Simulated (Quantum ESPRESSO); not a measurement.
# How volume moves the moments of CrSe2

Aim: follow moments and order energies of CrSe2 with volume.

Calculated with Quantum ESPRESSO 7.5; PBEsol with U = 3.5 eV on Cr d (ortho-atomic projectors); plane waves with GBRV 1.5 PBEsol potentials, no spin-orbit coupling.

## Step 1: Set-up

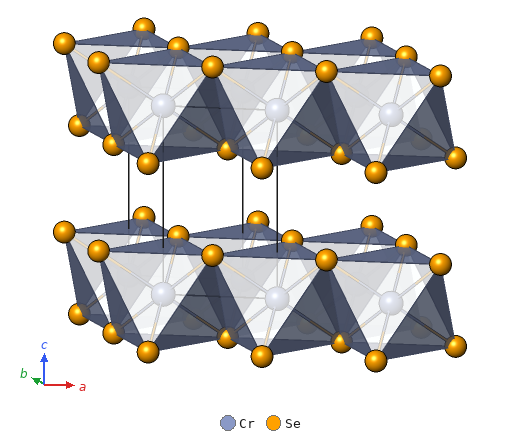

The cell as given, slightly off an axis (chromium light blue, selenium orange). 2×1×1 cells are drawn. Some periodic images of atoms are drawn too.

The cell comes from Materials Project 2023-11-01, a database of computed structures, and need not be the stable phase.

## Step 2: Volume 0.94, ferro +

All lengths scale alike; the factor is that of the volume. Atoms keep their fractional places. Seeded atoms are those given a starting moment.

Contents of pw.in:

```
&CONTROL
  calculation = 'scf'
  prefix = 'pwscf'
  outdir = './tmp'
  pseudo_dir = './pseudo'
  disk_io = 'nowf'
  tprnfor = .true.
  tstress = .true.
/
&SYSTEM
  ibrav = 0
  nat = 3
  ntyp = 2
  ecutwfc = 40
  ecutrho = 280
  nbnd = 22
  occupations = 'smearing'
  smearing = 'fd'
  degauss = 0.00734986
  nspin = 2
  starting_magnetization(1) = 0.2143
  starting_magnetization(2) = 0
/
&ELECTRONS
  conv_thr = 6d-09
  electron_maxstep = 150
  mixing_beta = 0.3
/
ATOMIC_SPECIES
Cr     51.9961 cr_pbesol_v1.5.uspp.F.UPF
Se     78.9710 se_pbesol_v1.uspp.F.UPF
CELL_PARAMETERS angstrom
   3.4560442518    0.0000000000    0.0000000000
  -1.7280221259    2.9930221187    0.0000000000
   0.0000000000    0.0000000000    5.6551769200
ATOMIC_POSITIONS crystal
Cr      0.0000000000    0.0000000000    0.0000000000
Se      0.6666666700    0.3333333300    0.7528510100
Se      0.3333333300    0.6666666700    0.2471489900
K_POINTS automatic
8 8 4 0 0 0
HUBBARD {ortho-atomic}
U Cr-3d 3.5000
```

On the command line:

```console
$ OMP_NUM_THREADS=1 mpirun -n 2 pw.x -nk 2 -in pw.in > pw.out
```

The log of the run:

```text
Program PWSCF v.7.5 starts

     Message from routine setup:
     using ibrav=0 with symmetry is DISCOURAGED, use correct ibrav instead

     K-points division:     npool     =       2
     Subspace diagonalization in iterative solution of the eigenvalue problem:

     bravais-lattice index     =            0
     lattice parameter (alat)  =       6.5310  a.u.
     unit-cell volume          =     394.7590 (a.u.)^3
     number of atoms/cell      =            3
     number of atomic types    =            2
     number of electrons       =        26.00
     number of Kohn-Sham states=           22
     kinetic-energy cutoff     =      40.0000  Ry
     charge density cutoff     =     280.0000  Ry
     scf convergence threshold =      6.0E-09
     mixing beta               =       0.3000
     number of iterations used =            8  plain     mixing
     Exchange-correlation= SLA  PW   PSX  PSC
                           (   1   4  10   8   0   0   0)
     Hubbard projectors: ortho-atomic
     Hubbard parameters of DFT+U (Dudarev formulation) in eV:
     U(Cr-3d) =  3.5000

     Internal variables: lda_plus_u =T, lda_plus_u_kind = 0

     Internal variables: orbital_resolved =F, hub_pot_fix =F, apply_U = F

     celldm(1)=   6.530977  celldm(2)=   0.000000  celldm(3)=   0.000000
     celldm(4)=   0.000000  celldm(5)=   0.000000  celldm(6)=   0.000000

     crystal axes: (cart. coord. in units of alat)
               a(1) = (   1.000000   0.000000   0.000000 )
               a(2) = (  -0.500000   0.866025   0.000000 )
               a(3) = (   0.000000   0.000000   1.636315 )

     reciprocal axes: (cart. coord. in units 2 pi/alat)
               b(1) = (  1.000000  0.577350 -0.000000 )
               b(2) = (  0.000000  1.154701  0.000000 )
               b(3) = (  0.000000 -0.000000  0.611129 )

     PseudoPot. # 1 for Cr read from file:
     cr_pbesol_v1.5.uspp.F.UPF
     Pseudo is Ultrasoft + core correction, Zval = 14.0

     PseudoPot. # 2 for Se read from file:
     se_pbesol_v1.uspp.F.UPF
     Pseudo is Ultrasoft + core correction, Zval =  6.0

     atomic species   valence    mass     pseudopotential
     Cr               14.00    51.99610     Cr( 1.00)
     Se                6.00    78.97100     Se( 1.00)

     Starting magnetic structure
     atomic species   magnetization
     Cr              0.214
     Se              0.000

     12 Sym. Ops., with inversion, found

   Cartesian axes

     site n.     atom                  positions (alat units)
         1        Cr     tau(   1) = (   0.0000000   0.0000000   0.0000000  )
         2        Se     tau(   2) = (   0.5000000   0.2886751   1.2319014  )
         3        Se     tau(   3) = (  -0.0000000   0.5773503   0.4044136  )

     number of k points=    35  Fermi-Dirac smearing, width (Ry)=  0.0073
                       cart. coord. in units 2pi/alat
        k(    1) = (   0.0000000   0.0000000   0.0000000), wk =   0.0039062
        k(    2) = (   0.0000000   0.0000000   0.1527823), wk =   0.0078125
        k(    3) = (   0.0000000   0.0000000  -0.3055646), wk =   0.0039062
        k(    4) = (   0.0000000   0.1443376   0.0000000), wk =   0.0234375
        k(    5) = (   0.0000000   0.1443376   0.1527823), wk =   0.0234375
        [... 30 further k-points ...]

     Dense  grid:    31215 G-vectors     FFT dimensions: (  36,  36,  60)

     Smooth grid:    13429 G-vectors     FFT dimensions: (  27,  27,  45)

     Check: negative core charge=   -0.000002
     Generating pointlists ...
     new r_m :   0.2908 (alat units)  1.8990 (a.u.) for type    1
     new r_m :   0.2908 (alat units)  1.8990 (a.u.) for type    2

     Initial potential from superposition of free atoms

     starting charge      24.9999, renormalised to      26.0000

     negative rho (up, down):  9.263E-04 5.962E-04

     STARTING HUBBARD OCCUPATIONS:

     =================== HUBBARD OCCUPATIONS ===================
     ------------------------ ATOM    1 ------------------------
     Tr[ns(  1)] (up, down, total) =   3.40000  0.00000  3.40000
     Atomic magnetic moment for atom   1 =   3.40000
     [... lines left out ...]
     Number of occupied Hubbard levels =    3.4000

     Atomic wfc used for Hubbard projectors are orthogonalized

     Starting wfcs are   18 randomized atomic wfcs +    4 random wfcs

     Self-consistent Calculation

     iteration #  1     ecut=    40.00 Ry     beta= 0.30
     Davidson diagonalization with overlap
     ethr =  1.00E-02,  avg # of iterations =  5.3

     =================== HUBBARD OCCUPATIONS ===================
     ------------------------ ATOM    1 ------------------------
     Tr[ns(  1)] (up, down, total) =   3.23086  0.53808  3.76894
     Atomic magnetic moment for atom   1 =   2.69277
     [... lines left out ...]
     Number of occupied Hubbard levels =    3.7689

     negative rho (up, down):  7.087E-04 9.872E-04

     total energy              =    -261.71630154 Ry
     estimated scf accuracy    <       0.67905372 Ry

     total magnetization       =     2.10 Bohr mag/cell
     absolute magnetization    =     3.14 Bohr mag/cell

     iteration #  2     ecut=    40.00 Ry     beta= 0.30
     Davidson diagonalization with overlap
     ethr =  2.61E-03,  avg # of iterations =  2.0

     negative rho (up, down):  4.812E-04 1.073E-03

     total energy              =    -261.80841123 Ry
     estimated scf accuracy    <       0.88088749 Ry

     total magnetization       =     2.75 Bohr mag/cell
     absolute magnetization    =     3.66 Bohr mag/cell

     [... further iterations left out ...]

     iteration # 12     ecut=    40.00 Ry     beta= 0.30
     Davidson diagonalization with overlap
     ethr =  6.67E-11,  avg # of iterations =  4.2

     negative rho (up, down):  0.000E+00 3.202E-03

     total energy              =    -261.91806228 Ry
     estimated scf accuracy    <       0.00000002 Ry

     total magnetization       =     2.56 Bohr mag/cell
     absolute magnetization    =     3.82 Bohr mag/cell

     iteration # 13     ecut=    40.00 Ry     beta= 0.30
     Davidson diagonalization with overlap
     ethr =  6.21E-11,  avg # of iterations =  2.0

     negative rho (up, down):  0.000E+00 3.202E-03

     Magnetic moment per site  (integrated on atomic sphere of radius R)
     atom   1 (R=0.291)  charge= 12.0686  magn=  2.8723
     atom   2 (R=0.291)  charge=  3.5655  magn= -0.2181
     atom   3 (R=0.291)  charge=  3.5655  magn= -0.2181

     End of self-consistent calculation

     =================== HUBBARD OCCUPATIONS ===================
     ------------------------ ATOM    1 ------------------------
     Tr[ns(  1)] (up, down, total) =   3.90367  0.65513  4.55879
     Atomic magnetic moment for atom   1 =   3.24854
     [... lines left out ...]
     Number of occupied Hubbard levels =    4.5588

     [... lines left out ...]
     the Fermi energy is     8.3081 ev

!    total energy              =    -261.91806233 Ry
     estimated scf accuracy    <          7.1E-10 Ry
     smearing contrib. (-TS)   =      -0.00286306 Ry
     internal energy E=F+TS    =    -261.91519927 Ry

     The total energy is F=E-TS. E is the sum of the following terms:
     one-electron contribution =    -138.06290663 Ry
     hartree contribution      =      79.29207267 Ry
     xc contribution           =     -81.29818451 Ry
     ewald contribution        =    -121.99870215 Ry
     Hubbard energy            =       0.15252135 Ry

     total magnetization       =     2.56 Bohr mag/cell
     absolute magnetization    =     3.82 Bohr mag/cell

     convergence has been achieved in  13 iterations

     negative rho (up, down):  0.000E+00 3.202E-03

     Forces acting on atoms (cartesian axes, Ry/au):

     atom    1 type  1   force =     0.00000000    0.00000000    0.00000000
     atom    2 type  2   force =     0.00000000    0.00000000   -0.03609215
     atom    3 type  2   force =     0.00000000    0.00000000    0.03609215

     Total force =     0.051042     Total SCF correction =     0.000028

     Computing stress (Cartesian axis) and pressure

     negative rho (up, down):  0.000E+00 3.202E-03
          total   stress  (Ry/bohr**3)                   (kbar)     P=       67.74
   0.00049654   0.00000000   0.00000000           73.04        0.00        0.00
   0.00000000   0.00049654   0.00000000            0.00       73.04        0.00
   0.00000000   0.00000000   0.00038838            0.00        0.00       57.13

=------------------------------------------------------------------------------=
   JOB DONE.
=------------------------------------------------------------------------------=
```

It took 55 s on 2 MPI ranks of AMD EPYC 7R13 (Zen 3), shared host; peak memory 0.3 GiB; 1.8 min of CPU time.

Spin moment in the atom's sphere by atom:

```
atom  spin moment in the atom's sphere (μB)
 Cr1                                   2.87
 Se2                                  -0.22
 Se3                                  -0.22
```

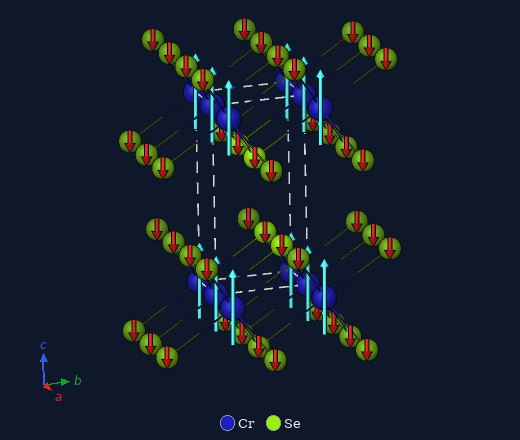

Spin moment in the atom's sphere as arrows, the longest 2.87 μB. Up and down stand for the sign. Arrows give size and sign along the axis of quantisation, drawn up and down the page. Each arrow also spans its atom, so small moments look longer than they are. The two directions have two colours. 2×1×1 cells are drawn. Some periodic images of atoms are drawn too.

Read from the output:

```yaml
smearing_term_ts: 0.03895 eV
pressure: 6.774 GPa
magnetization: 2.559 μB
absolute_magnetization: 3.824 μB
final_state: ferromagnetic
```

## Step 3: Volume 0.94, antiferro q=(0,1/2,1/2) +-

The wavevector q is in fractions of the reciprocal vectors of the crystal's primitive cell, as the cells of these inputs are built from it; moments change sign between cells as cos(2π q·R).

Contents of pw.in:

```
&CONTROL
  calculation = 'scf'
  prefix = 'pwscf'
  outdir = './tmp'
  pseudo_dir = './pseudo'
  disk_io = 'nowf'
  tprnfor = .true.
  tstress = .true.
/
&SYSTEM
  ibrav = 0
  nat = 6
  ntyp = 3
  ecutwfc = 40
  ecutrho = 280
  nbnd = 36
  occupations = 'smearing'
  smearing = 'fd'
  degauss = 0.00734986
  nspin = 2
  starting_magnetization(1) = 0.2143
  starting_magnetization(2) = -0.2143
  starting_magnetization(3) = 0
/
&ELECTRONS
  conv_thr = 1.2d-08
  electron_maxstep = 150
  mixing_beta = 0.3
/
ATOMIC_SPECIES
Cr1    51.9961 cr_pbesol_v1.5.uspp.F.UPF
Cr2    51.9961 cr_pbesol_v1.5.uspp.F.UPF
Se     78.9710 se_pbesol_v1.uspp.F.UPF
CELL_PARAMETERS angstrom
   3.4560442518    0.0000000000    0.0000000000
  -3.4560442518    5.9860442373    0.0000000000
  -1.7280221259    2.9930221187    5.6551769200
ATOMIC_POSITIONS crystal
Cr1     0.0000000000    0.0000000000    0.0000000000
Cr2     0.0000000000    0.5000000000    0.0000000000
Se      0.6666666700    0.7902411600    0.7528510100
Se      0.6666666700    0.2902411600    0.7528510100
Se      0.3333333300    0.2097588400    0.2471489900
Se      0.3333333300    0.7097588400    0.2471489900
K_POINTS automatic
8 4 4 0 0 0
HUBBARD {ortho-atomic}
U Cr1-3d 3.5000
U Cr2-3d 3.5000
```

The log of the run:

```text
     [... lines left out ...]
Program PWSCF v.7.5 starts
     [... lines left out ...]
     number of atoms/cell      =            6
     [... lines left out ...]
     number of electrons       =        52.00
     number of Kohn-Sham states=           36
     kinetic-energy cutoff     =      40.0000  Ry
     charge density cutoff     =     280.0000  Ry
     scf convergence threshold =      1.2E-08
     [... lines left out ...]
      4 Sym. Ops., with inversion, found
     [... lines left out ...]
     number of k points=    56  Fermi-Dirac smearing, width (Ry)=  0.0073
     [... lines left out ...]
     iteration # 14     ecut=    40.00 Ry     beta= 0.30
     [... lines left out ...]
     Magnetic moment per site  (integrated on atomic sphere of radius R)
     atom   1 (R=0.291)  charge= 12.0643  magn=  2.8090
     atom   2 (R=0.291)  charge= 12.0643  magn= -2.8090
     atom   3 (R=0.291)  charge=  3.5649  magn=  0.0320
     atom   4 (R=0.291)  charge=  3.5649  magn= -0.0320
     atom   5 (R=0.291)  charge=  3.5649  magn=  0.0320
     atom   6 (R=0.291)  charge=  3.5649  magn= -0.0320
     [... lines left out ...]
     Tr[ns(  1)] (up, down, total) =   3.86848  0.68741  4.55588
     [... lines left out ...]
     Tr[ns(  2)] (up, down, total) =   0.68741  3.86848  4.55589
     [... lines left out ...]
     the Fermi energy is     8.3243 ev
!    total energy              =    -523.82362324 Ry
     estimated scf accuracy    <          9.6E-09 Ry
     smearing contrib. (-TS)   =      -0.00697492 Ry
     [... lines left out ...]
     total magnetization       =    -0.00 Bohr mag/cell
     absolute magnetization    =     6.84 Bohr mag/cell
     convergence has been achieved in  14 iterations
     [... lines left out ...]
     Total force =     0.083333     Total SCF correction =     0.000067
     [... lines left out ...]
          total   stress  (Ry/bohr**3)                   (kbar)     P=       67.17
     [... lines left out ...]
```

It took 6.1 min on 2 MPI ranks; peak memory 0.67 GiB; 12 min of CPU time.

Spin moment in the atom's sphere by atom:

```
atom  spin moment in the atom's sphere (μB)
 Cr1                                   2.81
 Cr2                                  -2.81
 Se3                                   0.03
 Se4                                  -0.03
 Se5                                   0.03
 Se6                                  -0.03
```

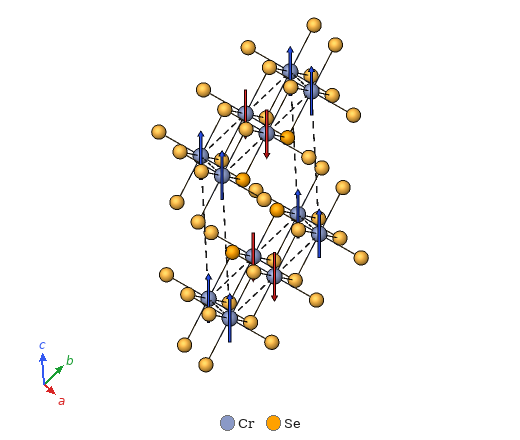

Spin moment in the atom's sphere as arrows, the longest 2.81 μB. Up and down stand for the sign. Arrows give size and sign along the axis of quantisation, drawn up and down the page. The two directions have two colours. Some periodic images of atoms are drawn too.

Numbers from this step:

| Quantity | Value |
| --- | --- |
| smearing term TS | 0.09490 eV |
| pressure | 6.717 GPa |
| magnetization | 0 μB |
| absolute magnetization | 6.84 μB |
| final state | antiferromagnetic |

## Step 4: Volume 0.94, no spin polarisation

Contents of pw.in:

```
&CONTROL
  calculation = 'scf'
  prefix = 'pwscf'
  outdir = './tmp'
  pseudo_dir = './pseudo'
  disk_io = 'nowf'
  tprnfor = .true.
  tstress = .true.
/
&SYSTEM
  ibrav = 0
  nat = 3
  ntyp = 2
  ecutwfc = 40
  ecutrho = 280
  nbnd = 20
  occupations = 'smearing'
  smearing = 'fd'
  degauss = 0.00734986
/
&ELECTRONS
  conv_thr = 6d-09
  electron_maxstep = 150
  mixing_beta = 0.3
/
ATOMIC_SPECIES
Cr     51.9961 cr_pbesol_v1.5.uspp.F.UPF
Se     78.9710 se_pbesol_v1.uspp.F.UPF
CELL_PARAMETERS angstrom
   3.4560442518    0.0000000000    0.0000000000
  -1.7280221259    2.9930221187    0.0000000000
   0.0000000000    0.0000000000    5.6551769200
ATOMIC_POSITIONS crystal
Cr      0.0000000000    0.0000000000    0.0000000000
Se      0.6666666700    0.3333333300    0.7528510100
Se      0.3333333300    0.6666666700    0.2471489900
K_POINTS automatic
8 8 4 0 0 0
HUBBARD {ortho-atomic}
U Cr-3d 3.5000
```

The log of the run:

```text
     [... lines left out ...]
Program PWSCF v.7.5 starts
     [... lines left out ...]
     number of atoms/cell      =            3
     [... lines left out ...]
     number of electrons       =        26.00
     number of Kohn-Sham states=           20
     kinetic-energy cutoff     =      40.0000  Ry
     charge density cutoff     =     280.0000  Ry
     scf convergence threshold =      6.0E-09
     [... lines left out ...]
     12 Sym. Ops., with inversion, found
     [... lines left out ...]
     number of k points=    35  Fermi-Dirac smearing, width (Ry)=  0.0073
     [... lines left out ...]
     iteration # 15     ecut=    40.00 Ry     beta= 0.30
     [... lines left out ...]
     Tr[ns(  1)] =   4.67988
     [... lines left out ...]
     the Fermi energy is     8.8491 ev
!    total energy              =    -261.74402136 Ry
     estimated scf accuracy    <          1.7E-09 Ry
     smearing contrib. (-TS)   =      -0.00703486 Ry
     [... lines left out ...]
     convergence has been achieved in  15 iterations
     [... lines left out ...]
     Total force =     0.027127     Total SCF correction =     0.000006
     [... lines left out ...]
          total   stress  (Ry/bohr**3)                   (kbar)     P=      -41.03
     [... lines left out ...]
```

Wall time 34 s (2 MPI ranks); peak memory 0.23 GiB; 68 s of CPU time.

Read from the output:

```
smearing term TS : 0.09571 eV
pressure         : -4.103 GPa
final state      : non-magnetic (no spin polarisation)
```

(Part 1 of 2 ends here.)

[Logs and program files are shortened in this print: banners, set-up blocks, solver, clock and traceback lines can be left out without a mark of their own.]

[Logs are printed without paths, hosts, clocks, repeated set-up lines and the standing remarks that a program may print on its own settings, such as how far it seeks lower states.]

[Hosts, paths, dates, database ids (printed as entryN), source tags and the programs' standing remarks are cut or masked in the printed files.]

[Where a cell is said to come from a database of computed structures, the database is the Materials Project.]
